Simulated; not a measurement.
# MgB2 (P6/mmm): from the cell to its phonons, part 2 of 2

Aim: the vibrations of MgB2 (P6/mmm), their spectra, and whether the structure is stable.

DFT PBEsol, scalar-relativistic, plane waves, PAW.

So far. Step 3 (Relaxing to small forces for the phonons): The forces vanish by symmetry and the pressure is 0.000 GPa, within the tolerances set. The cell now holds 9.48 Å³/atom. The relaxed cell has a = 3.062, c = 3.505 Å (conventional setting).

### Step 4. Zone-centre response

The zone centre comes first: it holds the modes that light can see, as far as symmetry allows. No field response is asked, since the mesh shows no gap.

input.yaml reads:

```yaml
crystal:
  lattice:
    - [3.0616305663, 0.0, 0.0]
    - [-1.5308152831, 2.6514498474, 0.0]
    - [0.0, 0.0, 3.5047392193]
  atoms:
    - { symbol: Mg, position: [0.0, 0.0, 0.0] }
    - { symbol: B, position: [0.3333333333, 0.6666666667, 0.5] }
    - { symbol: B, position: [0.6666666667, 0.3333333333, 0.5] }
kpoints:
  mp_grid: { grid: [15, 15, 12] }
hamiltonian:
  xc: pbesol
scf:
  occupations: { method: methfessel_paxton, width: 0.15 }
output:
  eigenvalues: true
phonons:
  method: dfpt
```

Run with:

```
> dft run input.yaml --threads 4 --pin off --max-ram 7168MiB --backend cpu --events-out ev --progress --plain --runs-dir out
```

Numbers of over 12 decimals in the logs are rounded to 6 here.

The program printed:

```text
zone centre: on kpoints.mp_grid the ground state, and the responses unless they are solved on pairs of k-points, stand on 448 of the mesh's 2700 k-points, reduced under 4 symmetry operations, with k and −k counted as one. Each operation leaves every solved displacement unchanged or reverses it
[...]
Crystal: 3 atoms, lattice volume = 28.451 Å³
Basis set: ecut = 420 eV, 563 PW (Γ), exchange–correlation on 48×48×48 points (8 copies of the dense FFT grid, shifted against one another)
Bands: 12, of which v1, the nominal top of the filled ones, is band 8 counted from 1 (7 counted from 0)
Symmetry: 24 space group operations
k-points: 448 of 2700 (irreducible under 4 space group operations, time reversal used)
[...]
SCF iter   1: F=—  HF=-2217.791036 eV  |F-HF|=—  |Δ(HF+E_count)|=         —  Δρ=4.12e-3  dr2=6.36e-3  ethr=1.77e-3  ⟨swp⟩=5.0  Hψ=28166  notcnv=0
[...]
SCF iter   8: F=-2217.789303 eV  HF=-2217.789303 eV  |F-HF|=0.00e0  |Δ(HF+E_count)|=  1.05e-11  S|Δr|=    0.00e0  Δρ=3.05e-8  dr2=8.53e-14  ethr=1.00e-12  ⟨swp⟩=5.0  Hψ=19891  notcnv=0
[...]
SCF 1 converged in 8 iterations: F = -2217.789303 eV  dr2 = 8.53e-14
[...]
DFPT response loops at Γ: preconditioner auto → Kerker (q_TF=auto, 2.479 Å⁻¹) (partly filled bands, converged f_vac=0.000); β = 1.00, the filter's whole step (`scf.mixing.beta` (0.50) is not read by the response loops under this deck's `scf.mixing.preconditioner`; to damp them name `kerker` or `kerker_dos`, under which they read `scf.mixing.beta`, and type it under 1.00, their step now; both keys bind the ground state too); Broyden in place of MSR1
SCF converged after 8 iterations
[...]
Free energy (F): -2217.789303 eV
[...]
Internal energy: -2217.788474 eV  (E = F + TS)
E sigma→0 (E₀):  -2217.789095 eV
Entropy (-TS):   -0.000829 eV (-0.276 meV/atom)
Fermi energy:    9.385490 eV
Step filling:    the computed levels leave a gap of 0.0000 eV = 0.0 smearing widths at the electron count; against every level under it full and every level over it empty, smearing changes F+E_penalty+E_count by -0.251 meV and its σ→0 estimate by -0.043 meV
[...]
--- Band table (eV; the first three rows and the last of 448) ---
  k-point 0: bands = [... 4 lower, -3.1324, 6.3966, 9.7931, 9.7931, 11.0244, 15.7793, 15.7793, 17.7520]
  k-point 1: bands = [... 4 lower, -3.0709, 5.9053, 9.8170, 9.8170, 11.6573, 15.7992, 15.7992, 17.7321]
  k-point 2: bands = [... 4 lower, -2.8913, 4.8806, 9.8828, 9.8828, 13.1052, 15.8546, 15.8546, 17.6791]
  k-point 447: bands = [... 4 lower, 0.7614, 4.6862, 4.9773, 5.9013, 9.7165, 14.7034, 18.1106, 20.2244]
--- Phonons (Γ-DFPT): 4 representative perturbations + reference, on 448 of 2700 k-points (Σ response iterations 12) ---
  k mesh reduced under 4 symmetry operations, with k and −k counted as one. Each operation leaves every solved displacement unchanged or reverses it
  ASR residual: 5.499e-5 → 0.000e0 eV/Å²; symmetrization residual: 1.409e-6 eV/Å²
  ASR residual per site (eV/Å²): 5.50e-5 1.06e-5 1.06e-5
  Γ frequencies (cm⁻¹): 0.00 0.00 0.00 338.68 338.68 407.85 594.67 594.67 691.59
  non-analytic LO–TO correction: not included (Born effective charges unavailable; polar crystals: no LO–TO splitting at Γ)
```

Run time: 11 s. Hardware: 4 threads of Arm Neoverse V2, shared host; peak memory 0.7 GiB; 42 s of CPU time.

In the SCF lines HF is the Harris–Foulkes energy and dr2 the Hartree energy of the density residual, in eV; the loop may stop once dr2 is under the threshold and the program's other checks hold. Hψ counts applications of the Hamiltonian.

This step gave:

```yaml
sum_rule_residual_before_enforcement: 5.50e-5 eV/Å²
point_group: 6/mmm
highest_optical_mode_at_the_zone_centre_no_lo_to_term: 691.6 cm⁻¹
lowest_optical_zone_centre_mode: 338.7 cm⁻¹
```

Patterns of degenerate modes are one choice out of their space. Modes at Γ, with each element's share of the kinetic energy:

```csv
mode,frequency (cm⁻¹),symmetry,Mg %,B %
1,0.0,acoustic,53,47
2,0.0,acoustic,53,47
3,0.0,acoustic,53,47
4,338.7,E1u,47,53
5,338.7,E1u,47,53
6,407.9,A2u,47,53
7,594.7,E2g,0,100
8,594.7,E2g,0,100
9,691.6,B1g,0,100
```

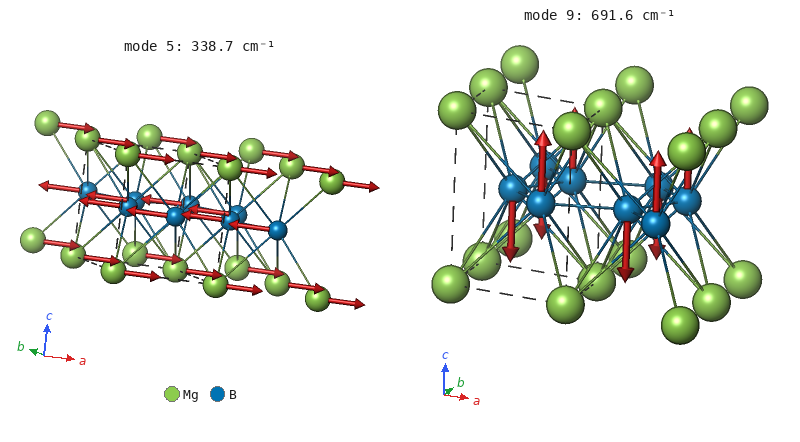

Displacement patterns of modes 5 and 9 at Γ; arrows are exaggerated. 2×2×1 cells are drawn. Some periodic images of atoms are drawn too.

Before it was imposed, the acoustic sum rule was missed by 5.5e-5 eV/Å². Small misses are needed for a sound result but don't prove that mesh and cutoff are converged. The lowest optical mode is real, 339 cm⁻¹.

### Step 5. The dispersion

Stability and thermal properties need the whole zone. Linear response on a 3×3×2 q mesh gives force constants as far as a supercell of that size would.

input.yaml: that of step 4 with these lines changed.

```diff
@@ -19 +19,9 @@
   method: dfpt
+  qmesh: [3, 3, 2]
+  temperatures: { t_max: 1000, t_step: 50 }
+  qpath:
+    path:
+      - [[0.0, 0.0, 0.0], [0.5, 0.0, 0.0], [0.33333333, 0.33333333, 0.0], [0.0, 0.0, 0.0], [0.0, 0.0, 0.5], [0.5, 0.0, 0.5], [0.33333333, 0.33333333, 0.5], [0.0, 0.0, 0.5]]
+      - [[0.5, 0.0, 0.5], [0.5, 0.0, 0.0]]
+      - [[0.33333333, 0.33333333, 0.5], [0.33333333, 0.33333333, 0.0]]
+    npoints: 10
```

The program printed:

```text
Warning: phonons: the dynamical matrix that this run interpolates holds no multipole term above the dipole-dipole one, and a site of this crystal is no centre of inversion, so its interpolated transverse optical and acoustic branches and sound speeds can stay off near Gamma, and the density of states and the thermodynamics with them. What a run solves at a wave vector of phonons.qpoints, Gamma apart, where the deck admits one, is free of this, and under fd what a larger phonons.supercell samples
[...]
Crystal: 3 atoms, lattice volume = 28.451 Å³
Basis set: ecut = 420 eV, 563 PW (Γ), exchange–correlation on 48×48×48 points (8 copies of the dense FFT grid, shifted against one another)
Bands: 12, of which v1, the nominal top of the filled ones, is band 8 counted from 1 (7 counted from 0)
Symmetry: 24 space group operations
k-points: 189 of 2700
[...]
SCF iter   1: F=—  HF=-2217.791027 eV  |F-HF|=—  |Δ(HF+E_count)|=         —  Δρ=4.13e-3  dr2=6.36e-3  ethr=1.77e-3  ⟨swp⟩=5.0  Hψ=11895  notcnv=0
[...]
SCF iter   7: F=-2217.789303 eV  HF=-2217.789303 eV  |F-HF|=1.18e-11  |Δ(HF+E_count)|=  2.36e-10  S|Δr|=    0.00e0  Δρ=2.20e-7  dr2=6.01e-12  ethr=1.00e-12  ⟨swp⟩=4.1  Hψ=10741  notcnv=0
[...]
SCF 1 converged in 7 iterations: F = -2217.789303 eV  dr2 = 6.01e-12
[...]
SCF iter   3: F=-2217.789303 eV  HF=-2217.789303 eV  |F-HF|=0.00e0  |Δ(HF+E_count)|=  9.09e-13  S|Δr|=    0.00e0  Δρ=4.93e-8  dr2=3.30e-13  ethr=1.00e-12  ⟨swp⟩=1.0  Hψ=5309  notcnv=0
SCF 2 converged in 3 iterations: F = -2217.789303 eV  dr2 = 3.30e-13
phonons: the bands overlap, so this run is a metal and interpolates without the dipole-dipole term. If the crystal is really an insulator or semiconductor, its LO-TO splitting is missing
NSCF: frozen V_eff on 189 k-points
[...]
DFPT response loops at q = (0, 0, 0) (fractional): preconditioner auto → Kerker (q_TF=auto, 2.479 Å⁻¹) (partly filled bands, converged f_vac=0.000); β = 1.00, the filter's whole step (`scf.mixing.beta` (0.50) is not read by the response loops under this deck's `scf.mixing.preconditioner`; to damp them name `kerker` or `kerker_dos`, under which they read `scf.mixing.beta`, and type it under 1.00, their step now; both keys bind the ground state too); Broyden in place of MSR1
[...]
SCF converged after 7 iterations
[...]
Free energy (F): -2217.789303 eV
[...]
Internal energy: -2217.788474 eV  (E = F + TS)
E sigma→0 (E₀):  -2217.789095 eV
Entropy (-TS):   -0.000829 eV (-0.276 meV/atom)
Fermi energy:    9.385490 eV
[...]
--- Band table (eV; the first three rows and the last of 189) ---
  k-point 0: bands = [... 4 lower, -3.1324, 6.3966, 9.7931, 9.7931, 11.0243, 15.7793, 15.7793, 17.7520]
  k-point 1: bands = [... 4 lower, -3.0709, 5.9053, 9.8170, 9.8170, 11.6573, 15.7992, 15.7992, 17.7321]
  k-point 2: bands = [... 4 lower, -2.8913, 4.8806, 9.8828, 9.8828, 13.1052, 15.8546, 15.8546, 17.6791]
  k-point 188: bands = [... 4 lower, 3.0265, 3.0265, 4.1183, 7.3485, 7.3485, 13.0026, 21.1331, 21.5276]
--- Phonons (Γ-DFPT): 4 representative perturbations + reference (Σ response iterations 12) ---
  ASR residual: 2.026e-4 → 0.000e0 eV/Å²; symmetrization residual: 1.400e-6 eV/Å²
  ASR residual per site (eV/Å²): 2.03e-4 2.89e-5 2.89e-5
  Γ frequencies (cm⁻¹): 0.00 0.00 0.00 338.68 338.68 407.85 594.67 594.67 691.59
--- Phonons (arbitrary-q DFPT): 6 irreducible q on the 3×3×2 mesh ---
  q = [0.0000, 0.0000, 0.0000] (star 1, of the zone-centre solve; hermiticity 2.49e-7, symmetrization 3.21e-11): -0.00 -0.00 0.00 338.68 338.68 407.85 594.67 594.67 691.59
  q = [0.0000, 0.0000, -0.5000] (star 1, 4 solved perturbations in 1274 linear systems a pass and spin channel, the states on 448 of 2700 k-point pairs; hermiticity 2.20e-8, symmetrization 1.01e-8): 229.88 229.88 237.86 237.86 310.18 388.52 596.77 596.77 637.99
  q = [0.0000, 0.3333, 0.0000] (star 6, 6 solved perturbations on 840 of 2700 k-point pairs; hermiticity 1.31e-7, symmetrization 6.09e-11): 221.41 236.49 313.48 378.55 433.73 606.95 623.62 742.33 782.56
[...]
sum rule: each row above includes the acoustic sum rule's correction from the zone centre's row sums; it moved no ω² by more than (1.51 cm⁻¹)²
  mesh force constants: q→R imaginary residual 0.00e0; ASR residual 2.026e-4 → 0.000e0 eV/Å²; symmetrization residual 1.776e-14 eV/Å²
  interpolated dispersion: 93 rows × 9 modes
  density of states and harmonic sums: on the 24×24×18 q-mesh, interpolated from the force constants of a 3×3×2 supercell (no non-analytic term)
  largest difference from the sums on the solved wave vectors: F 2.51e-2 eV, S 3.95e-5 and C_V 1.43e-5 eV/K
  zero-point energy: 0.268973 eV/cell   skipped modes (ω ≤ 0): 3   left out of the sums: 3.22e-5 of the cell's modes: C_V's classical limit lies that fraction below 3 k_B per atom; for a crystal, a wire or a layer, F and S can be off by more, and a phonons.interpolated_qmesh denser along its periods is the remedy for the sampling
```

Wall time 90 s (4 threads); peak memory 0.97 GiB; 5.8 min of CPU time.

This step gave:

```yaml
sum_rule_residual_before_enforcement: 2.03e-4 eV/Å²
lowest_frequency_on_the_path: 0 cm⁻¹
highest_frequency_on_the_path_or_at_a_solved_wavevector: 816.9 cm⁻¹
mean_frequency: 482.1 cm⁻¹
debye_temperature_second_moment: 968 K
logarithmic_mean_frequency: 437.9 cm⁻¹
lowest_mode_on_the_q_mesh_acoustic_modes_at_gamma_apart: 221.4 cm⁻¹
zero_point_energy_per_atom: 89.66 meV
heat_capacity_at_300_k: 16.22 J/(mol atoms K)
vibrational_entropy_at_300_k: 11.73 J/(mol atoms K)
```

Frequencies (cm⁻¹) solved at each irreducible wavevector; negative means imaginary. Frequencies by wavevector, by row:

```csv
q in reciprocal lattice units,star,mode 1,mode 2,mode 3,mode 4,mode 5,mode 6,mode 7,mode 8,mode 9
0 0 0,1,0,0,0,338.7,338.7,407.9,594.7,594.7,691.6
0 0 -0.5,1,229.9,229.9,237.9,237.9,310.2,388.5,596.8,596.8,638
0 0.3333 0,6,221.4,236.5,313.5,378.6,433.7,607,623.6,742.3,782.6
0 0.3333 -0.5,6,255.4,278.5,283.8,425.4,434.7,604.5,616.7,744.7,811
0.3333 0.3333 0,2,273,298.9,298.9,429.7,429.7,647.3,710.5,710.5,774.4
0.3333 0.3333 -0.5,2,277.6,303.7,303.7,491.5,491.5,651,713.3,713.3,758.7
```

Interpolated from a 3×3×2 q mesh, rough between the solved points. Phonon branches along the path, in cm⁻¹:

```csv
point,branch 1,branch 2,branch 3,branch 4,branch 5,branch 6,branch 7,branch 8,branch 9
Γ,0,0,0,339,339,408,595,595,692
M,257,267,337,421,489,529,740,761,775
K,273,299,299,430,430,647,710,710,774
Γ,0,0,0,339,339,408,595,595,692
A,230,230,238,238,310,388,597,597,638
L,263,282,312,489,494,538,752,767,787
H,278,304,304,492,492,651,713,713,759
A,230,230,238,238,310,388,597,597,638
jump to L,263,282,312,489,494,538,752,767,787
M,257,267,337,421,489,529,740,761,775
jump to H,278,304,304,492,492,651,713,713,759
K,273,299,299,430,430,647,710,710,774
```

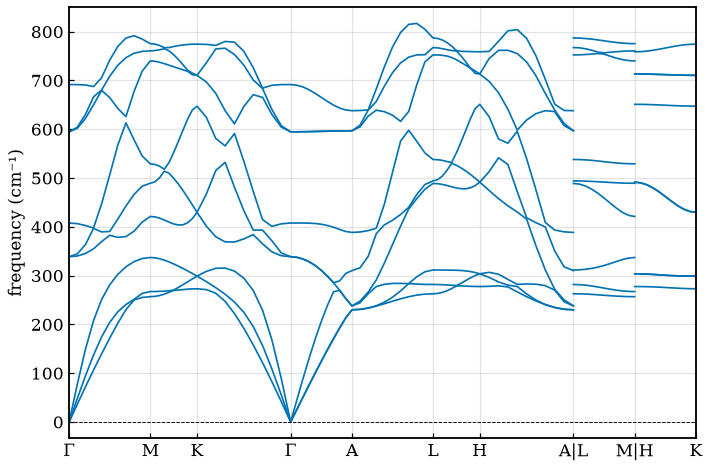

Phonon branches along the path.

The phonon density of states has structure finer than the step of the table below, so its rows give means over 50 cm⁻¹, whole bins alone (the curve runs from 5 to 815 cm⁻¹). Peaks (cm⁻¹: height): 275.0: 0.0443, 305.0: 0.0274, 405.0: 0.0197, 755.0: 0.0360.

Tetrahedra on a 24×24×18 mesh, mean over bins of 10 cm-1. Interpolated from a 3×3×2 q mesh, rough between the solved points. The phonon density of states by wavenumber; means over each step:

```csv
wavenumber (cm⁻¹),phonon density of states (1/cm⁻¹/cell)
50,2.1e-4
100,9.2e-4
150,0.00245
200,0.00631
250,0.0259
300,0.0246
350,0.00569
400,0.0164
450,0.0113
500,0.00969
550,0.0101
600,0.00983
650,0.0124
700,0.0111
750,0.0222
```

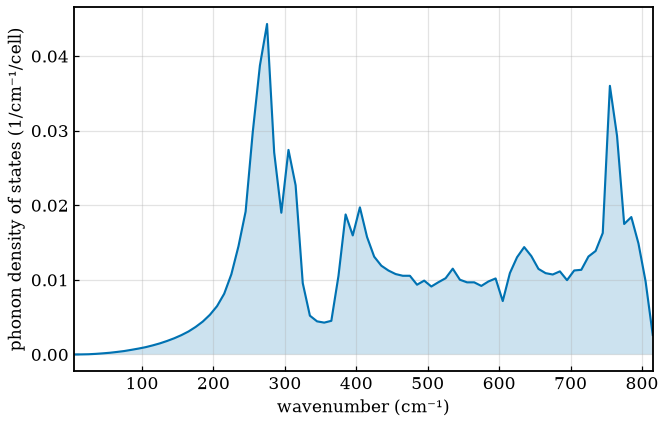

Phonon density of states against wavenumber.

The partial phonon density of states has structure finer than the step of the table below, so its rows give means over 50 cm⁻¹, whole bins alone (the curve runs from -10 to 852 cm⁻¹). Peaks (cm⁻¹: height): B 402.1: 0.0143, 532.2: 0.0128, 760.0: 0.0353; Mg 272.0: 0.0385.

Phonopy on the run's constants, 21x21x17 mesh, Gaussian sigma 6.2 cm-1. Interpolated from a 3×3×2 q mesh, rough between the solved points. The partial phonon density of states by wavenumber; means over each step; values in 1/cm⁻¹/cell:

```csv
wavenumber (cm⁻¹),B,Mg
50,1.0e-4,1.2e-4
100,4.1e-4,5.4e-4
150,9.2e-4,0.00152
200,0.00165,0.00469
250,0.00208,0.0235
300,0.00221,0.0226
350,0.00362,0.00237
400,0.0133,0.00308
450,0.0101,0.00101
500,0.00929,2.0e-4
550,0.0101,9.8e-5
600,0.0101,5.5e-5
650,0.0122,4.2e-5
700,0.0109,5.7e-5
750,0.0221,1.2e-4
800,0.0109,3.6e-5
```

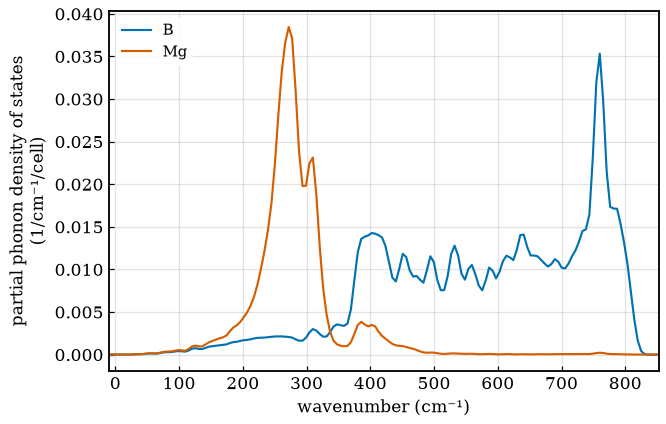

Partial phonon density of states, plotted against wavenumber.

Harmonic thermodynamic functions per atom, from the density of states. Interpolated from a 3×3×2 q mesh, rough between the solved points. Thermodynamic functions, by row:

```csv
T (K),F_vib (meV/atom),S (J/mol-atom/K),C_V (J/mol-atom/K)
0,89.66,0,0
50,89.64,0.117,0.445
100,89.35,1.268,3.612
200,85.65,6.168,11.12
300,76.36,11.73,16.22
400,61.5,16.84,19.2
500,41.67,21.34,20.96
600,17.48,25.26,22.04
700,-10.53,28.71,22.75
800,-41.91,31.79,23.23
900,-76.31,34.54,23.57
1000,-113.4,37.04,23.82
```

Harmonic mean-square displacement, third of the trace. Interpolated from a 3×3×2 q mesh, rough between the solved points. Mean square displacements, by row:

```csv
T (K),Mg1 U_eq (Å²),B2 U_eq (Å²),B3 U_eq (Å²)
0,0.00262,0.00303,0.00303
100,0.00285,0.00316,0.00316
300,0.00507,0.00428,0.00428
600,0.00933,0.00695,0.00695
```

Symmetry leaves 6 wavevectors to solve. The lowest mode among them, the acoustic zeros apart, lies at q = (0, 0.333, 0) and is real, 221 cm⁻¹.

### Step 6. What came out

```json
{
  "space group after relaxation (within 0.01 Å)": "P6/mmm",
  "volume per atom": "9.48 Å³",
  "electronic character": "no gap on this mesh",
  "highest optical mode at the zone centre (no LO-TO term)": "692 cm⁻¹",
  "lowest optical zone-centre mode": "339 cm⁻¹",
  "lowest mode on the q mesh (acoustic modes at Γ apart)": "221 cm⁻¹",
  "highest frequency on the path or at a solved wavevector": "817 cm⁻¹",
  "zero-point energy per atom": "89.7 meV",
  "heat capacity at 300 K": "16.2 J/(mol atoms K)",
  "vibrational entropy at 300 K": "11.7 J/(mol atoms K)",
  "Debye temperature (second moment)": "968 K",
  "imaginary modes on the 3×3×2 q mesh": "none"
}
```

In words: The structure is a minimum as far as tested: no mode is imaginary at the 6 irreducible wavevectors of the 3×3×2 mesh, and the softest away from the acoustic zeros lies at 221 cm⁻¹. The optical modes at Γ span 339 to 692 cm⁻¹. The highest mode in this list at Γ, 691.6 cm⁻¹, is mostly motion of B (100 % of the kinetic energy). The q mesh stands for a supercell only 7.0 Å across, so branches between the solved wavevectors are rough. With no gap, or one that is small against the smearing, the frequencies hang on the k mesh and the smearing, most of all near Kohn anomalies. A phonon run warned that its eigensolver left some bands unconverged in a pass. These are harmonic frequencies at zero temperature: anharmonic shifts, linewidths and thermal expansion are left out.

Computed beside measured:

```
                               quantity  measured     PBEsol, PAW
                 lattice constant a (Å)     3.085  3.062 (-0.8 %)
                 lattice constant c (Å)     3.522  3.505 (-0.5 %)
Raman mode, E2g in-plane boron … (cm⁻¹)       605    595 (-1.7 %)
```

Measured values from arxiv:1208.1684 (2012) and arxiv:cond-mat/0106356 (2001).

Verdict: The lattice constant a is off by -0.8 %: fair agreement. The lattice constant c is off by -0.5 %: good agreement. The Raman mode is off by -1.7 %: good agreement. The grades are ours: good and fair within 0.7 and 1.5 % for the lattice constant a, 0.8 and 2 % for the lattice constant c and 3 and 7 % for the Raman mode. For lattice constants and Raman mode the calculation has a static lattice, without zero-point motion or thermal expansion (measured at up to 300 K). Limits of convergence are named above.

[Logs are printed without paths, hosts, clocks, repeated set-up lines and the standing remarks that a program may print on its own settings, such as how far it seeks lower states.]

[Hosts, paths, dates, database ids (printed as entryN), source tags and the programs' standing remarks are cut or masked in the printed files.]
